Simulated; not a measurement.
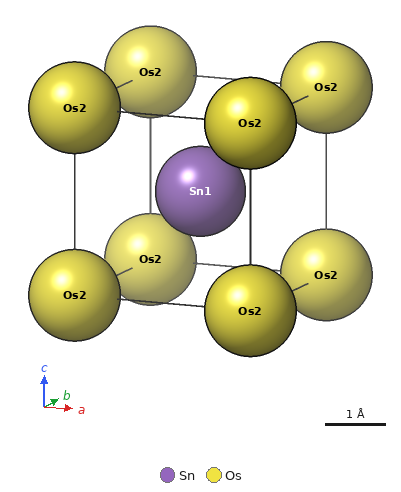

Figure 1. The structure as given in the input (spheres-only view of the cell of the calculation, seen slightly off an axis; atoms are numbered from 1 in the order of the input).

Run report: SnOs, geometry relaxation

System: SnOs (Pm-3m, 2 atoms in the cell).
Method: DFT PBEsol, scalar-relativistic, plane waves, PAW, no spin polarisation.

The structure was made by swapping elements on the sites of another compound; it need not be a known phase. It belongs to a series of runs on one base structure; here: Zr -> Sn on all its sites, cell and atoms relaxed. Figures and captions count atoms from 1; the log counts them from 0 in places.

Input file:
```yaml
crystal:
  lattice:
    - [3.2180770797, 0.0, 0.0]
    - [0.0, 3.2180770797, 0.0]
    - [0.0, 0.0, 3.2180770797]
  atoms:
    - { symbol: Sn, position: [0.5, 0.5, 0.5] }
    - { symbol: Os, position: [0.0, 0.0, 0.0] }
basis:
  ecutwfc: 420
kpoints:
  mp_grid: { grid: [14, 14, 14] }
hamiltonian:
  xc: pbesol
scf:
  occupations: { method: gaussian, width: 0.1 }
output:
  forces: true
  stress: true
  eigenvalues: true
  write_density: true
  write_potential: true
  elf: true
  volumetric_format: npy
relax:
  adjacent_minimum: "off"
  f_tol: 0.01
  max_steps: 60
  cell: { stress_tol: 0.1 }
```

Launch command:
```bash
dft run input.yaml --threads 1 --pin off --max-ram 2560MiB --backend cpu --events-out ev --progress --plain --runs-dir out
```

The program's output:
```
Engine: dft, aarch64-unknown-linux-gnu
Pseudopotentials: kind: paw
Pseudopotential: Sn, paw, valence charge 14, recommended cutoff 420 eV (normal), Sn.paw
Pseudopotential: Os, paw, valence charge 16, recommended cutoff 420 eV (normal), Os.paw
Functional definition: PBEsol
  exchange = pbesol_x
  correlation = pbesol_c
Crystal: 2 atoms, lattice volume = 33.326 Å³
Basis set: ecut = 420 eV, 619 PW (Γ), exchange–correlation on 48×48×48 points (8 copies of the dense FFT grid, shifted against one another)
Bands: 19, of which v1, the nominal top of the filled ones, is band 15 counted from 1 (14 counted from 0)
Symmetry: 48 space group operations
Space group: Pm-3m (ITA 221), of the structure as read, at distance tolerance 3.2e-5 Å
k-points: 120 of 2744
Non-local potential: Sn, projectors of the file, l = 0: 2, l = 1: 2, l = 2: 2, l = 3: 2
Non-local potential: Os, projectors of the file, l = 0: 3, l = 1: 2, l = 2: 2, l = 3: 1
PAW form: soft (Blöchl's): semilocal exchange-correlation on the pseudo side does not see the compensation charge
PAW frozen core: Sn, regenerated for the run's functional, and the local potential with it (the file was generated under x = pbe(κ = 0.804, μ = 0.2195149727645171), c = pbe(β = 0.06672455060314922))
PAW frozen core: Os, regenerated for the run's functional, and the local potential with it (the file was generated under x = pbe(κ = 0.804, μ = 0.2195149727645171), c = pbe(β = 0.06672455060314922))
PAW one-centre angular grid: Sn, 590 points (default); XC on 64 Gauss nodes
PAW one-centre angular grid: Os, 590 points (default); XC on 64 Gauss nodes
Initial density: superposition of atomic densities (neutral atoms: chi_scale 0, normalization atom), corrected by the library's trained network
Initial wavefunctions: pseudopotential atomic-orbital guess
Functional: x = pbesol(κ = 0.804, μ = 0.12345679012345678), c = pbesol(β = 0.046)
SCF iter   1: F=—  HF=-17200.055864 eV  |F-HF|=—  |Δ(HF+E_count)|=         —  Δρ=1.08e-2  dr2=5.93e-2  ethr=1.77e-3  ⟨swp⟩=5.4  Hψ=9571  notcnv=0
preconditioner: auto → none  [metal: Δε(μ)=0.024 eV  Ē_g=16.160 eV  σ=0.100 eV  W_gap=0.13  n_scr=6 (ndim 8)  ℏωp=30.2 eV  f_vac=0.000  D(μ)=0.45/eV (n_scr^D=0)  sad-step TF]
SCF iter   2: F=—  HF=-17200.048795 eV  |F-HF|=—  |Δ(HF+E_count)|=   7.07e-3  Δρ=7.35e-3  dr2=3.11e-2  ethr=1.98e-4  ⟨swp⟩=1.0  Hψ=3240  notcnv=0
SCF iter   3: F=—  HF=-17200.041805 eV  |F-HF|=—  |Δ(HF+E_count)|=   6.99e-3  Δρ=1.30e-3  dr2=4.02e-4  ethr=1.04e-4  ⟨swp⟩=2.0  Hψ=2831  notcnv=0
SCF iter   4: F=—  HF=-17200.041529 eV  |F-HF|=—  |Δ(HF+E_count)|=   2.76e-4  Δρ=3.10e-4  dr2=1.21e-5  ethr=1.34e-6  ⟨swp⟩=2.0  Hψ=3253  notcnv=0
SCF iter   5: F=—  HF=-17200.041536 eV  |F-HF|=—  |Δ(HF+E_count)|=   6.62e-6  Δρ=6.29e-5  dr2=8.62e-7  ethr=4.03e-8  ⟨swp⟩=2.1  Hψ=3455  notcnv=0
SCF iter   6: F=-17200.041536 eV  HF=-17200.041536 eV  |F-HF|=9.91e-9  |Δ(HF+E_count)|=   3.84e-7  Δρ=5.58e-6  dr2=9.61e-9  ethr=3.33e-10  ⟨swp⟩=9.3  Hψ=15754  notcnv=0
SCF 1 converged in 6 iterations: F = -17200.041536 eV  dr2 = 9.61e-9
  greatest PAW one-centre occupation: 1.000 electrons in one spin orbital (limit 2), on the Os atom at site 1 (counted from 0), in its partial waves of l = 0
relax step   1: F+E_penalty+E_count = -17200.04153568 eV  Δ(F+E_penalty+E_count) = +0.000e0 eV  max|allowed force component| = 6.245e-30 eV/Å  Δτ_max = 0.0000 Å  P = -0.568 GPa  Ω = 33.326 Å³  (6 SCF iters, dr2 threshold 1.00e-7 eV, accepted)
Crystal: 2 atoms, lattice volume = 33.034 Å³
Initial density: handed on by an earlier stage of this run
Initial wavefunctions: those handed on with the density
iter 1 solved again at ethr=2.58e-7 eV; its pass at ethr=3.10e-3 eV (dr2=7.74e-5 eV) is discarded
SCF iter   1: F=—  HF=-17200.041072 eV  |F-HF|=—  |Δ(HF+E_count)|=         —  Δρ=4.38e-4  dr2=8.96e-5  ethr=2.58e-7  ⟨swp⟩=2.1  Hψ=12190  notcnv=0
preconditioner: auto → none  [insulator: Δε(μ)=0.109 eV  Ē_g=16.172 eV  σ=0.100 eV  W_gap=0.50  n_scr=6 (ndim 8)  ℏωp=30.3 eV  f_vac=0.000  D(μ)=0.39/eV (n_scr^D=0)  ε∞_Penn≈4.5]
SCF iter   2: F=—  HF=-17200.041052 eV  |F-HF|=—  |Δ(HF+E_count)|=   1.98e-5  Δρ=1.98e-4  dr2=1.06e-5  ethr=2.58e-7  ⟨swp⟩=1.3  Hψ=2345  notcnv=0
iter 3 did not close the SCF: its close was put off for the readings that it lacked (scf_convergence_deferred on its scf_iter line)
SCF iter   3: F=-17200.041051 eV  HF=-17200.041051 eV  |F-HF|=1.55e-8  |Δ(HF+E_count)|=   1.23e-6  Δρ=2.44e-5  dr2=1.08e-7  ethr=3.55e-8  ⟨swp⟩=2.2  Hψ=3210  notcnv=0
iter 4 did not close the SCF: its close was put off for the readings that it lacked (scf_convergence_deferred on its scf_iter line)
SCF iter   4: F=-17200.041051 eV  HF=-17200.041051 eV  |F-HF|=2.30e-9  |Δ(HF+E_count)|=   4.73e-8  Δρ=6.14e-6  dr2=8.85e-9  ethr=3.59e-10  ⟨swp⟩=2.0  Hψ=3449  notcnv=0
iter 5 did not close the SCF: its close was put off for the readings that it lacked (scf_convergence_deferred on its scf_iter line)
SCF iter   5: F=-17200.041051 eV  HF=-17200.041051 eV  |F-HF|=2.55e-11  |Δ(HF+E_count)|=   1.59e-9  Δρ=4.18e-7  dr2=4.07e-11  ethr=2.95e-11  ⟨swp⟩=2.2  Hψ=3205  notcnv=0
SCF iter   6: F=-17200.041051 eV  HF=-17200.041051 eV  |F-HF|=3.64e-12  |Δ(HF+E_count)|=  3.64e-12  Δρ=9.69e-8  dr2=1.96e-12  ethr=1.00e-12  ⟨swp⟩=4.2  Hψ=10172  notcnv=0
SCF 2 converged in 6 iterations: F = -17200.041051 eV  dr2 = 1.96e-12
relax step   2: F+E_penalty+E_count = -17200.04105068 eV  Δ(F+E_penalty+E_count) = +4.850e-4 eV  max|allowed force component| = 3.353e-30 eV/Å  Δτ_max = 0.0000 Å  P = +1.374 GPa  Ω = 33.034 Å³  energy of the carried Pulay correction = +2.356e-4 eV  (6 SCF iters, dr2 threshold 2.00e-7 eV, rejected (line search))
Crystal: 2 atoms, lattice volume = 33.240 Å³
iter 1 solved again at ethr=1.35e-7 eV; its pass at ethr=3.10e-3 eV (dr2=4.05e-5 eV) is discarded
SCF iter   1: F=—  HF=-17200.041771 eV  |F-HF|=—  |Δ(HF+E_count)|=         —  Δρ=3.11e-4  dr2=4.64e-5  ethr=1.35e-7  ⟨swp⟩=2.2  Hψ=11903  notcnv=0
preconditioner: auto → none  [metal: Δε(μ)=0.110 eV  Ē_g=16.131 eV  σ=0.100 eV  W_gap=0.49  n_scr=6 (ndim 8)  ℏωp=30.2 eV  f_vac=0.000  D(μ)=0.39/eV (n_scr^D=0)]
SCF iter   2: F=—  HF=-17200.041763 eV  |F-HF|=—  |Δ(HF+E_count)|=   8.36e-6  Δρ=1.40e-4  dr2=5.43e-6  ethr=1.35e-7  ⟨swp⟩=1.3  Hψ=2355  notcnv=0
SCF iter   3: F=—  HF=-17200.041762 eV  |F-HF|=—  |Δ(HF+E_count)|=   1.04e-6  Δρ=1.75e-5  dr2=5.54e-8  ethr=1.81e-8  ⟨swp⟩=2.2  Hψ=3253  notcnv=0
SCF iter   4: F=—  HF=-17200.041760 eV  |F-HF|=—  |Δ(HF+E_count)|=   1.84e-6  Δρ=4.41e-6  dr2=4.45e-9  ethr=1.85e-10  ⟨swp⟩=2.0  Hψ=3443  notcnv=0
iter 5 did not close the SCF: its close was put off for the readings that it lacked (scf_convergence_deferred on its scf_iter line)
SCF iter   5: F=-17200.041760 eV  HF=-17200.041760 eV  |F-HF|=7.28e-12  |Δ(HF+E_count)|=  9.57e-10  Δρ=3.03e-7  dr2=2.15e-11  ethr=1.48e-11  ⟨swp⟩=2.1  Hψ=3165  notcnv=0
SCF iter   6: F=-17200.041760 eV  HF=-17200.041760 eV  |F-HF|=0.00e0  |Δ(HF+E_count)|=  7.28e-12  Δρ=7.13e-8  dr2=1.07e-12  ethr=1.00e-12  ⟨swp⟩=4.6  Hψ=9638  notcnv=0
SCF 3 converged in 6 iterations: F = -17200.041760 eV  dr2 = 1.07e-12
relax step   3: F+E_penalty+E_count = -17200.04175993 eV  Δ(F+E_penalty+E_count) = -2.242e-4 eV  max|allowed force component| = 4.891e-29 eV/Å  Δτ_max = 0.0000 Å  P = -0.007 GPa  Ω = 33.240 Å³  energy of the carried Pulay correction = +6.914e-5 eV  (6 SCF iters, accepted)
Initial wavefunctions: pseudopotential atomic-orbital guess (no wavefunctions were taken with the density)
iter 1 solved again at ethr=1.72e-8 eV; its pass at ethr=3.10e-3 eV (dr2=5.15e-6 eV) is discarded
SCF iter   1: F=—  HF=-17200.041702 eV  |F-HF|=—  |Δ(HF+E_count)|=         —  Δρ=5.09e-6  dr2=1.32e-9  ethr=1.72e-8  ⟨swp⟩=3.3  Hψ=15559  notcnv=0
preconditioner: auto → none  [metal: Δε(μ)=0.110 eV  Ē_g=16.128 eV  σ=0.100 eV  W_gap=0.49  n_scr=6 (ndim 8)  ℏωp=30.2 eV  f_vac=0.000  D(μ)=0.39/eV (n_scr^D=0)]
SCF iter   2: F=—  HF=-17200.041699 eV  |F-HF|=—  |Δ(HF+E_count)|=   3.23e-6  Δρ=2.27e-6  dr2=3.72e-10  ethr=4.41e-12  ⟨swp⟩=2.8  Hψ=4383  notcnv=0
iter 3 did not close the SCF: its close was put off for the readings that it lacked (scf_convergence_deferred on its scf_iter line)
SCF iter   3: F=-17200.041699 eV  HF=-17200.041699 eV  |F-HF|=1.82e-11  |Δ(HF+E_count)|=  1.49e-10  Δρ=5.90e-7  dr2=4.60e-11  ethr=1.24e-12  ⟨swp⟩=2.0  Hψ=4074  notcnv=0
iter 4 did not close the SCF: its close was put off for the readings that it lacked (scf_convergence_deferred on its scf_iter line)
SCF iter   4: F=-17200.041699 eV  HF=-17200.041699 eV  |F-HF|=0.00e0  |Δ(HF+E_count)|=  7.28e-12  Δρ=1.54e-7  dr2=3.16e-12  ethr=1.00e-12  ⟨swp⟩=1.0  Hψ=2280  notcnv=0
iter 5 did not close the SCF: its close was put off for the readings that it lacked (scf_convergence_deferred on its scf_iter line)
SCF iter   5: F=-17200.041699 eV  HF=-17200.041699 eV  |F-HF|=0.00e0  |Δ(HF+E_count)|=    0.00e0  Δρ=8.97e-9  dr2=1.25e-14  ethr=1.00e-12  ⟨swp⟩=1.0  Hψ=2280  notcnv=0
iter 6 did not close the SCF: its close was put off for the readings that it lacked (scf_convergence_deferred on its scf_iter line)
SCF iter   6: F=-17200.041699 eV  HF=-17200.041699 eV  |F-HF|=0.00e0  |Δ(HF+E_count)|=    0.00e0  Δρ=3.06e-9  dr2=2.79e-15  ethr=1.00e-12  ⟨swp⟩=1.0  Hψ=2280  notcnv=0
SCF iter   7: F=-17200.041699 eV  HF=-17200.041699 eV  |F-HF|=7.28e-12  |Δ(HF+E_count)|=  3.64e-12  Δρ=9.58e-10  dr2=3.00e-16  ethr=1.00e-12  ⟨swp⟩=2.7  Hψ=5963  notcnv=0
SCF 4 converged in 7 iterations: F = -17200.041699 eV  dr2 = 3.00e-16
relax step   4: F+E_penalty+E_count = -17200.04169921 eV  Δ(F+E_penalty+E_count) = +6.072e-5 eV  max|allowed force component| = 4.733e-29 eV/Å  Δτ_max = 0.0000 Å  P = -0.006 GPa  Ω = 33.240 Å³  stress off target by 6.14e-3 GPa  SCF on the basis re-selected at this cell (its energy is not comparable with the rows above)  (7 SCF iters)
```

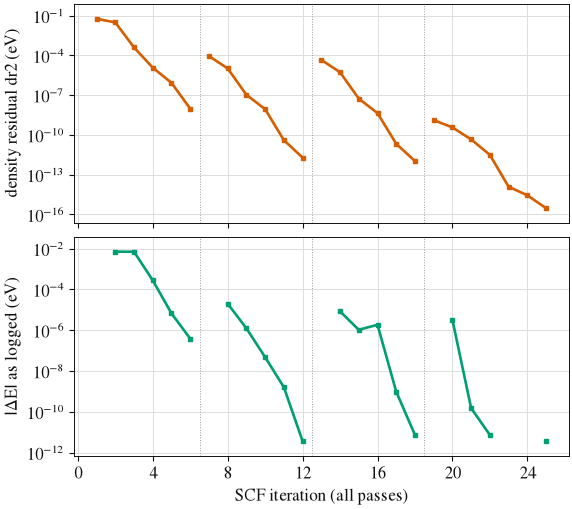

Figure 2. Convergence of the self-consistent field: density residual dr2 and size of the energy change against the SCF iteration. The dotted lines part the SCF passes of the relaxation: geometry steps, rejected trials and re-solves on a re-selected basis. The passes take 6, 6, 6 and 7 iterations.

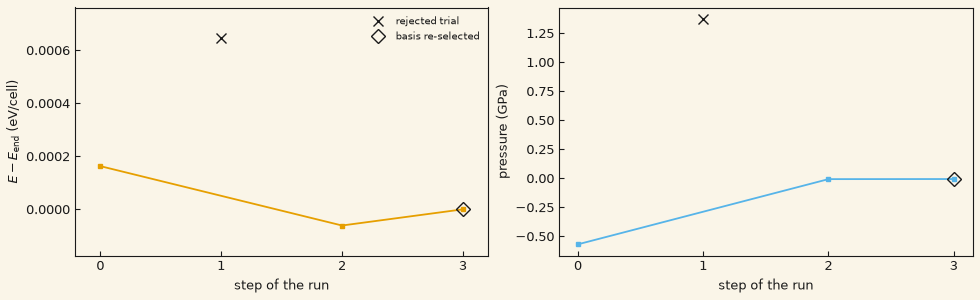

Figure 3. Progress of the relaxation, step by step (the first geometry is step 0 here and step 1 in the log). After 2 geometry steps the energy has fallen by 0.2 meV per cell of the calculation. All forces vanish by symmetry, so only the cell relaxes. The pressure goes from −0.57 to −0.01 GPa. The line search rejected the trial step at point 1 (counted from 0) and went back. The atoms keep their places relative to the cell (all moves are under 0.005 Å). The volume changes by −0.3 %, with a = b = c 3.218 → 3.215 Å (−0.1 %). The space group stays Pm-3m (No. 221). A last SCF at the same geometry on a re-selected plane-wave basis shifts the energy by +0.1 meV per cell of the calculation.

```
basis re-selected at this cell: Δ(F+E_penalty+E_count) = +6.072e-5 eV, ΔP = +0.001 GPa vs the last step (what re-selecting the basis moved, of the pressure what is left beyond the Pulay correction that the steps carried, after the strain that the cell walked since its last selection, with what the two solves' SCF thresholds leave and, on support functions, any second-order correction that the steps lacked; it is no measure of the basis error at this ecutwfc). This SCF's stress stands 6.14e-3 GPa from its target on what of the cell is left free (relax.cell.stress_tol is 1.00e-1 GPa) and its largest allowed force component is 4.73e-29 eV/Å (relax.f_tol is 1.00e-2 eV/Å): within both
SCF converged after 7 iterations
Free energy (F): -17200.041699 eV
Harris-Foulkes:  -17200.041699 eV  (|F-HF|=7.28e-12)
Internal energy: -17200.039756 eV  (E = F + TS)
E sigma→0 (E₀):  -17200.040727 eV
Entropy (-TS):   -0.001944 eV (-0.972 meV/atom)
Fermi energy:    20.376964 eV
--- Per-component energies (eV) ---
  E_band       = -100.147905
  E_kinetic    = 758.104896
  E_local      = -1444.281468  (includes V_loc(G=0)·N_el)
  E_nonlocal   = -28.336501
  E_hartree    = 785.907253
  E_xc         = -645.264303
  E_vxc        = -382.134801  (∫ρ·V_xc dr)
  E_paw        = -12950.488783  (= ΣΔE_a)
  E_vpaw       = -575.314450  (= ΣTr[D̂ρ^β])
  E_aug_tail   = -0.000086  (compensation charges beyond the density's cutoff)
  E_ewald      = -3676.213537
  E_core_change = 0.532773  (= ΣΔE_core)
  E_smearing   = -0.001944  (= −TS)
  E_closure    = -0.000000  (closes the sum)
  Σ components = -17200.041699   (vs F -17200.041699, Δ=0.00e0)
--- Forces (eV/Å), atoms counted from 1 ---
  atom   1  Sn     0.00000000     0.00000000     0.00000000
  atom   2  Os    -0.00000000    -0.00000000     0.00000000
  max |Σ_I F_I| component: 9.05e-29 eV/Å
--- Stress (GPa, compression-positive) ---
       -0.006138      -0.000000       0.000000
       -0.000000      -0.006138       0.000000
        0.000000       0.000000      -0.006138
  P = ⅓ Tr σ = -0.0061 GPa (-0.061 kbar)
--- Band table (eV; the first three rows and the last of 120) ---
  k-point 0: bands = ["-65.5157", "-24.9499", "-24.9499", "-24.9499", "-1.4599", "-1.4599", "-1.2126", "-1.2126", "-1.2126", "7.4008", "16.3240", "16.3240", "19.7050", "19.7050", "19.7050", "22.6562", "22.6562", "22.6562", "27.4814"]
  k-point 1: bands = ["-65.5155", "-24.9550", "-24.9496", "-24.9496", "-1.4585", "-1.4479", "-1.2155", "-1.2155", "-1.2117", "7.4918", "16.3113", "16.3365", "19.4782", "19.4782", "19.7024", "22.1652", "22.9769", "22.9769", "27.9280"]
  k-point 2: bands = ["-65.5151", "-24.9693", "-24.9486", "-24.9486", "-1.4547", "-1.4141", "-1.2234", "-1.2234", "-1.2093", "7.7629", "16.2057", "16.3721", "18.9893", "18.9893", "19.6952", "21.2316", "23.7509", "23.7509", "28.6441"]
  k-point 119: bands = ["-65.5070", "-25.0314", "-25.0314", "-25.0314", "-1.3514", "-1.3514", "-1.3514", "-1.0642", "-1.0642", "14.2414", "14.2414", "14.2414", "16.8374", "21.0105", "21.0105", "22.9895", "22.9895", "22.9895", "24.5577"]
--- Relaxed structure (3 steps of the walk, 2 accepted, 1 SCFs on fresh bases) ---
  F+E_penalty+E_count = -17200.04169921 eV   max|allowed force component| = 4.733e-29 eV/Å   (the final SCF, on the basis selected at the relaxed cell)
  cell:  # Å, volume = 33.2403 Å³
    - [3.2153014099227892, 2.407412430484045e-35, 0.0]
    - [8.024708101613482e-36, 3.2153014099227892, 0.0]
    - [0.0, 0.0, 3.2153014099227892]
  atoms:
    - { symbol: Sn, position: [0.5000000000000001, 0.5000000000000001, 0.5000000000000001] }
    - { symbol: Os, position: [2.8349342328261367e-49, -4.252401349239206e-49, -5.6698684656522735e-49] }
```

Trajectory as extended XYZ (Å, eV, eV/Å), 4 frames, from step=1 to step=4:
```
2
Lattice="3.2181 0.0000 0.0000 0.0000 3.2181 0.0000 0.0000 0.0000 3.2181" Properties=species:S:1:pos:R:3:forces:R:3 step=1 energy=-17200.04154 pressure_GPa=-0.57
Sn    1.6090    1.6090    1.6090    0.0000   0.0000   0.0000
Os    0.0000    0.0000    0.0000    0.0000   0.0000   0.0000
2
Lattice="3.2086 0.0000 0.0000 0.0000 3.2086 0.0000 0.0000 0.0000 3.2086" Properties=species:S:1:pos:R:3:forces:R:3 step=2 energy=-17200.04105 pressure_GPa=1.37 accepted=F
Sn    1.6043    1.6043    1.6043    0.0000   0.0000   0.0000
Os    0.0000    0.0000    0.0000    0.0000   0.0000   0.0000
2
Lattice="3.2153 0.0000 0.0000 0.0000 3.2153 0.0000 0.0000 0.0000 3.2153" Properties=species:S:1:pos:R:3:forces:R:3 step=3 energy=-17200.04176 pressure_GPa=-0.01
Sn    1.6077    1.6077    1.6077    0.0000   0.0000   0.0000
Os    0.0000    0.0000    0.0000    0.0000   0.0000   0.0000
2
Lattice="3.2153 0.0000 0.0000 0.0000 3.2153 0.0000 0.0000 0.0000 3.2153" Properties=species:S:1:pos:R:3:forces:R:3 step=4 energy=-17200.04170 pressure_GPa=-0.01
Sn    1.6077    1.6077    1.6077    0.0000   0.0000   0.0000
Os    0.0000    0.0000    0.0000    0.0000   0.0000   0.0000
```

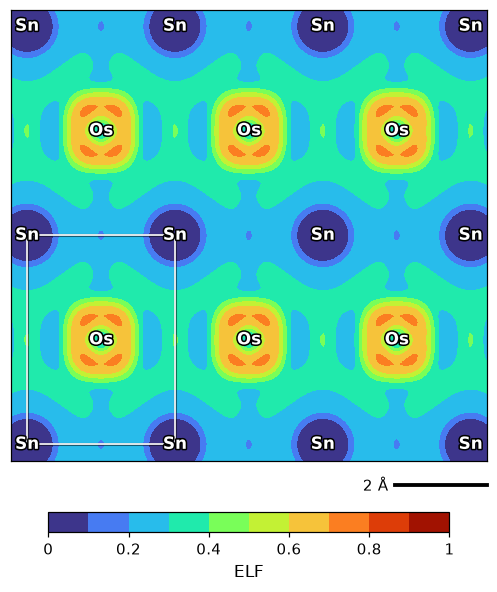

Figure 4. ELF on the (011) plane of the conventional cell. Atoms in the plane: Sn and Os. Sn–Os (2.78 Å): the ELF is about 0.40 at the midpoint, as expected for metallic bonding. The strong features right at Os lie inside the PAW spheres (semicore, d or f shells) and say nothing about bonding. Core electrons are frozen (PAW), so the fields are smoothed inside the atomic spheres.

Summary:

```tsv
quantity	value
outcome	converged
space group (tolerance 0.01 Å)	Pm-3m (221)
electrons treated	30
free energy	−17200.0417 eV
Fermi energy	20.377 eV
gap on the k-point mesh	none (metallic)
pressure	−0.01 GPa
final volume	33.24 Å³
largest force (length of the vector) at the end	under 0.001 eV/Å
final cell	a = 3.215 Å, b = 3.215 Å, c = 3.215 Å, α = 90.00°, β = 90.00°, γ = 90.00°
hardware	1 thread of Arm Neoverse V1, 24 GiB of memory available, shared host
wall time	19 s
peak memory	0.37 GiB
```

Notes:

Spin–orbit coupling is left out, which matters for Os.
